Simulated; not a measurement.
## Geometry relaxation of Ge₂W

The run: geometry relaxation of Ge₂W (I4/mmm, 3 atoms in the cell). Method and program: DFT PBEsol, scalar-relativistic, plane waves, PAW, no spin polarisation.

The structure derives from an entry of the Crystallography Open Database. It belongs to a series of runs on one base structure; here: the database's cell, atoms relaxed. Figures and captions count atoms from 1; the log counts them from 0 in places.

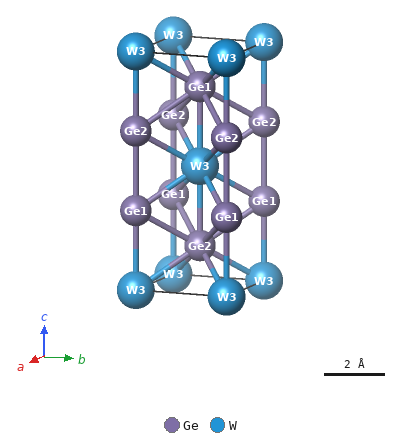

Fig. 1: The structure as given in the input (ball-and-stick view of the cell 2 times as large as that of the calculation, set on its symmetry axes, seen slightly off an axis; atoms are numbered from 1 in the order of the input). An atom can appear more than once, as a periodic image. Near neighbours in the periodic cell (some may lie outside the picture): Ge has 5 Ge at 2.72 to 2.73 Å and 5 W at 2.72 to 2.73 Å; W has 10 Ge at 2.72 to 2.73 Å.

Results in brief:

- outcome: converged
- space group (tolerance 0.01 Å): I4/mmm (139)
- electrons treated: 42
- free energy: −18763.6521 eV
- Fermi energy: 17.663 eV
- gap on the k-point mesh: none (metallic)
- pressure: −1.71 GPa
- final volume: 45.15 Å³
- largest force (length of the vector) at the end: under 0.001 eV/Å
- final cell: a = 4.721 Å, b = 4.721 Å, c = 4.721 Å, α = 138.83°, β = 138.83°, γ = 59.64°
- hardware: 1 thread of Arm Neoverse V2, 24 GiB of memory available, shared host
- wall time: 92 s
- peak memory: 0.68 GiB

Remarks:

The program warns: the SCF threshold is looser than advised for the printed stress. Spin–orbit coupling is left out, which matters for W.

Input:
```yaml
crystal:
  lattice:
    - [-1.66, 1.66, 4.096]
    - [1.66, -1.66, 4.096]
    - [1.66, 1.66, -4.096]
  atoms:
    - { symbol: Ge, position: [0.3333, 0.3333, 0.0] }
    - { symbol: Ge, position: [0.6667, 0.6667, 0.0] }
    - { symbol: W, position: [0.0, 0.0, 0.0] }
basis:
  ecutwfc: 420
kpoints:
  mp_grid: { grid: [18, 18, 18] }
hamiltonian:
  xc: pbesol
scf:
  occupations: { method: gaussian, width: 0.1 }
output:
  forces: true
  stress: true
  eigenvalues: true
relax:
  adjacent_minimum: "off"
  f_tol: 0.01
  max_steps: 40
```

Run as:
```bash
dft run input.yaml --threads 1 --pin off --max-ram 2560MiB --backend cpu --events-out ev --progress --plain --runs-dir out
```

What the program printed:
```
Warning: output.stress: scf.convergence.dr2_threshold = 1e-7 eV (the SCF's general default) is looser than the 3e-10 eV advised for a printed stress (1e-10 eV for each atom of the cell: 3). What an SCF threshold leaves in a stress goes as its square root, and in the free energy as the threshold itself, and one threshold admits the most on a small cell: of the crystals measured, under no hybrid functional and no lock of the moments, on runs that ended without the residual-converged pass, on stresses that held no estimate of that error, the worst erred by over 100 MPa in a component at 1e-7 eV an atom and by under 5 at 1e-10. Every solve of this run answers to scf.convergence.dr2_threshold, and the tensor of one is reported: a single SCF on the reported geometry and on this run's grids (its basis.xc_grid and basis.ecutrho_ratio typed), with scf.convergence.dr2_threshold at 3e-10 eV or tighter, prints it and tightens no other solve. Else set scf.convergence.dr2_threshold to 3e-10 eV or tighter. The threshold is an SCF's pass mark: one that does not reach it within its budget of iterations ends unconverged, or closes short of it on a stop that the run arms, and scf.convergence.dr2_threshold's page says what that costs each kind of run
basis.fft_grid_basis auto: the FFT boxes are laid along the combinations [[1, 0, 1], [0, 1, 1], [0, 0, 1]] of the cell's own vectors, 3.320, 3.320 and 4.721 Å long. The dense box has 24×24×32 points. Along the cell's own vectors, as sized, it would have 32×32×32, 1.78 times as many. Of the 16 symmetry operations that the crystal satisfies within crystal.symmetry.tolerance (time reversal apart; of a slab, those that keep its plane) the dense box along the cell's own vectors carries 16, and the one as laid loses 12 of those. basis.fft_grid_basis: typed keeps the cell's own vectors: state it where this run's energies or levels are differenced outside the engine with another run's, or held beside a run that keeps those vectors.
Engine: dft, aarch64-unknown-linux-gnu
Pseudopotentials: kind: paw
Pseudopotential: Ge, paw, valence charge 14, recommended cutoff 420 eV (normal), Ge.paw
Pseudopotential: W, paw, valence charge 14, recommended cutoff 420 eV (normal), W.paw
Functional definition: PBEsol
  exchange = pbesol_x
  correlation = pbesol_c
Crystal: 3 atoms, lattice volume = 45.148 Å³
Basis set: ecut = 420 eV, 897 PW (Γ), FFT grids on a1+a3, a2+a3, a3, exchange–correlation on 48×48×64 points (8 copies of the dense FFT grid, shifted against one another)
Bands: 26, of which v1, the nominal top of the filled ones, is band 21 counted from 1 (20 counted from 0)
Symmetry: 16 space group operations
Space group: I4/mmm (ITA 139), of the structure as read, at distance tolerance 3.6e-5 Å
k-points: 480 of 5832
Non-local potential: Ge, projectors of the file, l = 0: 2, l = 1: 2, l = 2: 3, l = 3: 1
Non-local potential: W, projectors of the file, l = 0: 3, l = 1: 2, l = 2: 2, l = 3: 1
PAW form: soft (Blöchl's): semilocal exchange-correlation on the pseudo side does not see the compensation charge
PAW frozen core: Ge, regenerated for the run's functional, and the local potential with it (the file was generated under x = pbe(κ = 0.804, μ = 0.2195149727645171), c = pbe(β = 0.06672455060314922))
PAW frozen core: W, regenerated for the run's functional, and the local potential with it (the file was generated under x = pbe(κ = 0.804, μ = 0.2195149727645171), c = pbe(β = 0.06672455060314922))
PAW one-centre angular grid: Ge, 590 points (default); XC on 64 Gauss nodes
PAW one-centre angular grid: W, 590 points (default); XC on 64 Gauss nodes
Initial density: superposition of atomic densities (neutral atoms: chi_scale 0, normalization atom), corrected by the library's trained network
Initial wavefunctions: pseudopotential atomic-orbital guess
Functional: x = pbesol(κ = 0.804, μ = 0.12345679012345678), c = pbesol(β = 0.046)
SCF iter   1: F=—  HF=-18763.632504 eV  |F-HF|=—  |Δ(HF+E_count)|=         —  Δρ=3.18e-3  dr2=3.08e-3  ethr=1.77e-3  ⟨swp⟩=5.2  Hψ=54801  notcnv=0
preconditioner: auto → Kerker (q_TF=auto, 2.696 Å⁻¹)  [metal: Δε(μ)=0.003 eV  Ē_g=19.852 eV  σ=0.100 eV  W_gap=0.02  n_scr=14 (ndim 8)  ℏωp=32.2 eV  f_vac=0.000  D(μ)=0.92/eV (n_scr^D=2)]
SCF iter   2: F=—  HF=-18763.631822 eV  |F-HF|=—  |Δ(HF+E_count)|=   6.81e-4  Δρ=1.71e-3  dr2=5.67e-4  ethr=7.33e-6  ⟨swp⟩=2.0  Hψ=21780  notcnv=0
SCF iter   3: F=—  HF=-18763.631873 eV  |F-HF|=—  |Δ(HF+E_count)|=   5.11e-5  Δρ=9.05e-4  dr2=1.97e-4  ethr=1.35e-6  ⟨swp⟩=1.0  Hψ=12081  notcnv=0
SCF iter   4: F=—  HF=-18763.631877 eV  |F-HF|=—  |Δ(HF+E_count)|=   3.60e-6  Δρ=9.76e-5  dr2=3.01e-6  ethr=4.69e-7  ⟨swp⟩=2.1  Hψ=15508  notcnv=0
iter 5 did not close the SCF: its close was put off for the readings that it lacked (scf_convergence_deferred on its scf_iter line)
SCF iter   5: F=-18763.631876 eV  HF=-18763.631876 eV  |F-HF|=2.06e-7  |Δ(HF+E_count)|=   3.64e-7  Δρ=2.55e-5  dr2=2.17e-7  ethr=7.17e-9  ⟨swp⟩=2.0  Hψ=19862  notcnv=0
SCF iter   6: F=-18763.631876 eV  HF=-18763.631876 eV  |F-HF|=1.62e-9  |Δ(HF+E_count)|=   8.46e-8  Δρ=6.46e-6  dr2=1.22e-8  ethr=5.17e-10  ⟨swp⟩=4.5  Hψ=45510  notcnv=0
SCF 1 converged in 6 iterations: F = -18763.631876 eV  dr2 = 1.22e-8
  greatest PAW one-centre occupation: 1.000 electrons in one spin orbital (limit 2), on the W atom at site 2 (counted from 0), in its partial waves of l = 0
relax step   1: F+E_penalty+E_count = -18763.63187630 eV  Δ(F+E_penalty+E_count) = +0.000e0 eV  max|allowed force component| = 6.099e-1 eV/Å  Δτ_max = 0.0000 Å  (6 SCF iters, dr2 threshold 2.50e-6 eV, accepted)
Initial density: handed on by an earlier stage of this run
Initial wavefunctions: those handed on with the density
iter 1 solved again at ethr=1.78e-5 eV; its pass at ethr=3.10e-3 eV (dr2=7.47e-3 eV) is discarded
SCF iter   1: F=—  HF=-18763.650880 eV  |F-HF|=—  |Δ(HF+E_count)|=         —  Δρ=5.31e-3  dr2=7.38e-3  ethr=1.78e-5  ⟨swp⟩=1.5  Hψ=44565  notcnv=0  defer=390
preconditioner: auto → Kerker (q_TF=auto, 2.696 Å⁻¹)  [metal: Δε(μ)=0.003 eV  Ē_g=19.899 eV  σ=0.100 eV  W_gap=0.02  n_scr=14 (ndim 8)  ℏωp=32.2 eV  f_vac=0.000  D(μ)=0.84/eV (n_scr^D=2)]
SCF iter   2: F=—  HF=-18763.649663 eV  |F-HF|=—  |Δ(HF+E_count)|=   1.22e-3  Δρ=2.78e-3  dr2=2.10e-3  ethr=1.76e-5  ⟨swp⟩=1.1  Hψ=12143  notcnv=0  defer=390
SCF iter   3: F=—  HF=-18763.649266 eV  |F-HF|=—  |Δ(HF+E_count)|=   3.98e-4  Δρ=3.69e-4  dr2=1.01e-4  ethr=5.01e-6  ⟨swp⟩=2.2  Hψ=19907  notcnv=0  defer=390
SCF iter   4: F=—  HF=-18763.649251 eV  |F-HF|=—  |Δ(HF+E_count)|=   1.50e-5  Δρ=1.50e-4  dr2=1.08e-5  ethr=5.54e-8  ⟨swp⟩=6.7  Hψ=56779  notcnv=0
SCF iter   5: F=-18763.649241 eV  HF=-18763.649244 eV  |F-HF|=3.25e-6  |Δ(HF+E_count)|=   6.30e-6  Δρ=5.85e-5  dr2=1.85e-6  ethr=2.57e-8  ⟨swp⟩=5.0  Hψ=47900  notcnv=0
SCF 2 converged in 5 iterations: F = -18763.649241 eV  dr2 = 1.85e-6
relax step   2: F+E_penalty+E_count = -18763.64924099 eV  Δ(F+E_penalty+E_count) = -1.736e-2 eV  max|allowed force component| = 2.379e-1 eV/Å  Δτ_max = 0.0450 Å  (5 SCF iters, dr2 threshold 2.33e-5 eV, accepted)
SCF iter   1: F=—  HF=-18763.652232 eV  |F-HF|=—  |Δ(HF+E_count)|=         —  Δρ=1.37e-3  dr2=4.40e-4  ethr=1.14e-5  ⟨swp⟩=2.1  Hψ=25559  notcnv=0  defer=395
preconditioner: auto → Kerker (q_TF=auto, 2.696 Å⁻¹)  [metal: Δε(μ)=0.001 eV  Ē_g=19.909 eV  σ=0.100 eV  W_gap=0.01  n_scr=14 (ndim 8)  ℏωp=32.2 eV  f_vac=0.000  D(μ)=0.88/eV (n_scr^D=2)]
SCF iter   2: F=—  HF=-18763.652148 eV  |F-HF|=—  |Δ(HF+E_count)|=   8.41e-5  Δρ=7.19e-4  dr2=1.25e-4  ethr=1.05e-6  ⟨swp⟩=1.0  Hψ=16321  notcnv=0  defer=394
SCF iter   3: F=—  HF=-18763.652125 eV  |F-HF|=—  |Δ(HF+E_count)|=   2.30e-5  Δρ=8.38e-5  dr2=4.59e-6  ethr=2.98e-7  ⟨swp⟩=2.1  Hψ=19975  notcnv=0  defer=394
SCF iter   4: F=-18763.652124 eV  HF=-18763.652124 eV  |F-HF|=2.51e-7  |Δ(HF+E_count)|=   5.87e-7  Δρ=2.58e-5  dr2=3.72e-7  ethr=8.42e-9  ⟨swp⟩=8.0  Hψ=48141  notcnv=0
SCF 3 converged in 4 iterations: F = -18763.652124 eV  dr2 = 3.72e-7
relax step   3: F+E_penalty+E_count = -18763.65212409 eV  Δ(F+E_penalty+E_count) = -2.883e-3 eV  max|allowed force component| = 1.432e-2 eV/Å  Δτ_max = 0.0115 Å  (4 SCF iters, dr2 threshold 3.54e-6 eV, accepted)
SCF iter   1: F=—  HF=-18763.652151 eV  |F-HF|=—  |Δ(HF+E_count)|=         —  Δρ=8.26e-5  dr2=3.01e-6  ethr=4.44e-8  ⟨swp⟩=2.0  Hψ=23564  notcnv=0
preconditioner: auto → Kerker (q_TF=auto, 2.696 Å⁻¹)  [metal: Δε(μ)=0.002 eV  Ē_g=19.907 eV  σ=0.100 eV  W_gap=0.01  n_scr=14 (ndim 8)  ℏωp=32.2 eV  f_vac=0.000  D(μ)=0.88/eV (n_scr^D=2)]
SCF iter   2: F=—  HF=-18763.652135 eV  |F-HF|=—  |Δ(HF+E_count)|=   1.58e-5  Δρ=4.71e-5  dr2=1.15e-6  ethr=7.17e-9  ⟨swp⟩=1.0  Hψ=16320  notcnv=0
SCF iter   3: F=-18763.652135 eV  HF=-18763.652135 eV  |F-HF|=5.46e-8  |Δ(HF+E_count)|=   2.79e-7  Δρ=8.56e-6  dr2=6.30e-8  ethr=2.38e-10  ⟨swp⟩=4.9  Hψ=50770  notcnv=0
SCF 4 converged in 3 iterations: F = -18763.652135 eV  dr2 = 6.30e-8
relax step   4: F+E_penalty+E_count = -18763.65213467 eV  Δ(F+E_penalty+E_count) = -1.058e-5 eV  max|allowed force component| = 8.524e-5 eV/Å  Δτ_max = 0.0007 Å  (3 SCF iters, accepted)
```

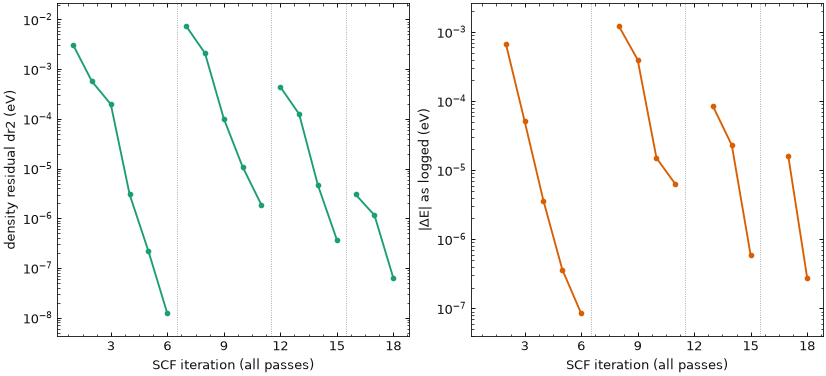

Fig. 2: Convergence of the self-consistent field: density residual dr2 and size of the energy change against the SCF iteration. The dotted lines part the SCF passes of the relaxation: geometry steps, rejected trials and re-solves on a re-selected basis. The passes take 6, 5, 4 and 3 iterations.

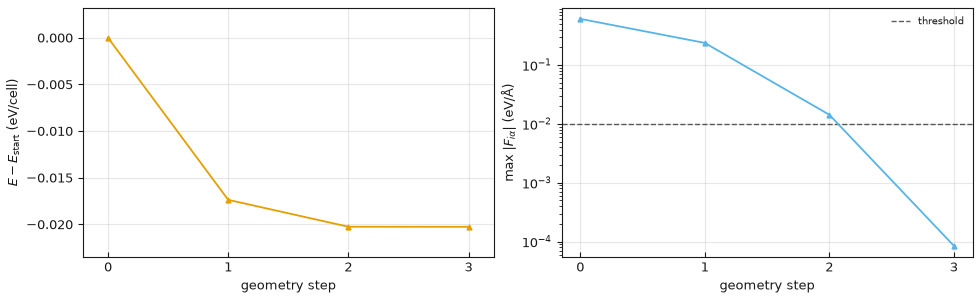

Fig. 3: Progress of the relaxation, step by step (the first geometry is step 0 here and step 1 in the log).

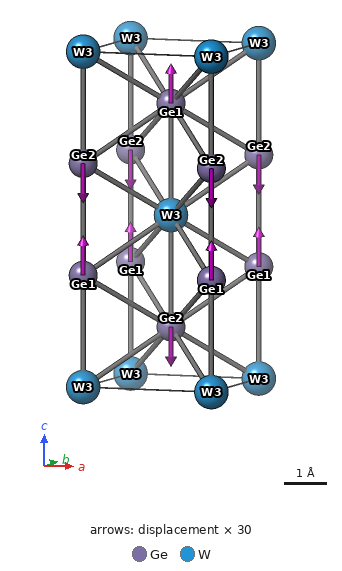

Fig. 4: The starting structure with the displacements as pink arrows, magnified 30 times (ball-and-stick view of the cell 2 times as large as that of the calculation, set on its symmetry axes, seen slightly off an axis). The largest moves, 0.033 Å, are those of Ge1 and Ge2. W stays in place. The lattice vectors keep their values. Among the contacts that change: Ge1–Ge2 2.731 → 2.666 Å, Ge1–W3 2.730 → 2.763 Å. The space group stays I4/mmm (No. 139). Over 3 geometry steps the energy falls by 20.3 meV per cell of the calculation. The largest force component goes from 0.61 to under 0.0001 eV/Å. (Atoms are counted from 1 in the order of the input.)

```
SCF converged after 3 iterations
Free energy (F): -18763.652135 eV
Harris-Foulkes:  -18763.652135 eV  (|F-HF|=5.46e-8)
Internal energy: -18763.647738 eV  (E = F + TS)
E sigma→0 (E₀):  -18763.649936 eV
Entropy (-TS):   -0.004397 eV (-1.466 meV/atom)
Fermi energy:    17.662711 eV
--- Per-component energies (eV) ---
  E_band       = -200.008682
  E_kinetic    = 678.783531
  E_local      = -4468.393596  (includes V_loc(G=0)·N_el)
  E_nonlocal   = 845.649168
  E_hartree    = 1936.055251
  E_xc         = -417.946692
  E_vxc        = -371.887351  (∫ρ·V_xc dr)
  E_paw        = -12395.952154  (= ΣΔE_a)
  E_vpaw       = -756.269737  (= ΣTr[D̂ρ^β])
  E_aug_tail   = 0.000582  (compensation charges beyond the density's cutoff)
  E_ewald      = -4943.901493
  E_core_change = 2.057665  (= ΣΔE_core)
  E_smearing   = -0.004397  (= −TS)
  E_closure    = 0.000000  (closes the sum)
  Σ components = -18763.652135   (vs F -18763.652135, Δ=0.00e0)
--- Forces (eV/Å), atoms counted from 1 ---
  atom   1  Ge    -0.00000000     0.00000000     0.00008524
  atom   2  Ge     0.00000000     0.00000000    -0.00008524
  atom   3  W     -0.00000000     0.00000000     0.00000000
  max |Σ_I F_I| component: 6.94e-17 eV/Å
--- Stress (GPa, compression-positive) ---
       -2.108774       0.000000       0.000000
        0.000000      -2.108774       0.000000
       -0.000000       0.000000      -0.914477
  P = ⅓ Tr σ = -1.7107 GPa (-17.107 kbar)
--- Band table (eV; the first three rows and the last of 480) ---
  k-point 0: bands = ["-56.2944", "-20.5452", "-20.5405", "-20.5405", "-7.1083", "-7.1043", "-7.0829", "-7.0594", "-7.0594", "-7.0294", "-7.0178", "-7.0178", "-7.0137", "-6.9684", "3.5536", "11.2829", "12.7261", "14.7751", "15.1348", "15.1348", "18.3365", "20.0509", "20.9698", "20.9698", "21.6261", "22.4893"]
  k-point 1: bands = ["-56.2941", "-20.5449", "-20.5445", "-20.5443", "-7.1093", "-7.1021", "-7.0841", "-7.0614", "-7.0591", "-7.0267", "-7.0223", "-7.0189", "-7.0086", "-6.9676", "3.6474", "11.3713", "12.5438", "14.7912", "14.9371", "15.3870", "17.9046", "19.7789", "20.8431", "21.0179", "21.5997", "22.2860"]
  k-point 2: bands = ["-56.2933", "-20.5573", "-20.5558", "-20.5417", "-7.1145", "-7.0964", "-7.0855", "-7.0658", "-7.0578", "-7.0270", "-7.0217", "-7.0209", "-7.0023", "-6.9649", "3.9251", "11.6195", "12.1700", "14.4303", "14.8442", "15.8987", "16.8743", "19.3099", "20.7841", "21.1341", "21.5107", "22.0894"]
  k-point 479: bands = ["-56.2943", "-20.5534", "-20.5407", "-20.5407", "-7.1662", "-7.1150", "-7.1036", "-7.1036", "-7.0992", "-7.0036", "-6.9771", "-6.9760", "-6.9760", "-6.9572", "5.5652", "6.5207", "14.5318", "15.7541", "16.9674", "16.9674", "17.2110", "17.2110", "18.3782", "20.3742", "21.7034", "24.9715"]
--- Relaxed structure (4 steps of the walk, 4 accepted, 0 SCFs on fresh bases) ---
  F+E_penalty+E_count = -18763.65213467 eV   max|allowed force component| = 8.524e-5 eV/Å
  atoms:
    - { symbol: Ge, position: [0.3373041137866569, 0.3373041137866569, -7.024640939853669e-36] }
    - { symbol: Ge, position: [0.662695886213343, 0.662695886213343, -2.3113334705324975e-35] }
    - { symbol: W, position: [-4.92480203525225e-35, 7.938599599770117e-35, 3.013797564517867e-35] }
```

Trajectory as extended XYZ (Å, eV, eV/Å), 4 frames, from step=1 to step=4:
```
3
Lattice="-1.6600 1.6600 4.0960 1.6600 -1.6600 4.0960 1.6600 1.6600 -4.0960" Properties=species:S:1:pos:R:3:forces:R:3 step=1 energy=-18763.63188
Ge    0.0000    0.0000    2.7304    0.0000   0.0000   0.6099
Ge    0.0000    0.0000    5.4616    0.0000   0.0000  -0.6099
W     0.0000    0.0000    0.0000    0.0000   0.0000   0.0000
3
Lattice="-1.6600 1.6600 4.0960 1.6600 -1.6600 4.0960 1.6600 1.6600 -4.0960" Properties=species:S:1:pos:R:3:forces:R:3 step=2 energy=-18763.64924
Ge    0.0000    0.0000    2.7754    0.0000   0.0000  -0.2379
Ge    0.0000    0.0000    5.4166    0.0000   0.0000   0.2379
W     0.0000    0.0000    0.0000    0.0000   0.0000   0.0000
3
Lattice="-1.6600 1.6600 4.0960 1.6600 -1.6600 4.0960 1.6600 1.6600 -4.0960" Properties=species:S:1:pos:R:3:forces:R:3 step=3 energy=-18763.65212
Ge    0.0000    0.0000    2.7639    0.0000   0.0000  -0.0143
Ge    0.0000    0.0000    5.4281    0.0000   0.0000   0.0143
W     0.0000    0.0000    0.0000    0.0000   0.0000   0.0000
3
Lattice="-1.6600 1.6600 4.0960 1.6600 -1.6600 4.0960 1.6600 1.6600 -4.0960" Properties=species:S:1:pos:R:3:forces:R:3 step=4 energy=-18763.65214
Ge    0.0000    0.0000    2.7632    0.0000   0.0000   0.0001
Ge    0.0000    0.0000    5.4288    0.0000   0.0000  -0.0001
W     0.0000    0.0000    0.0000    0.0000   0.0000   0.0000
```
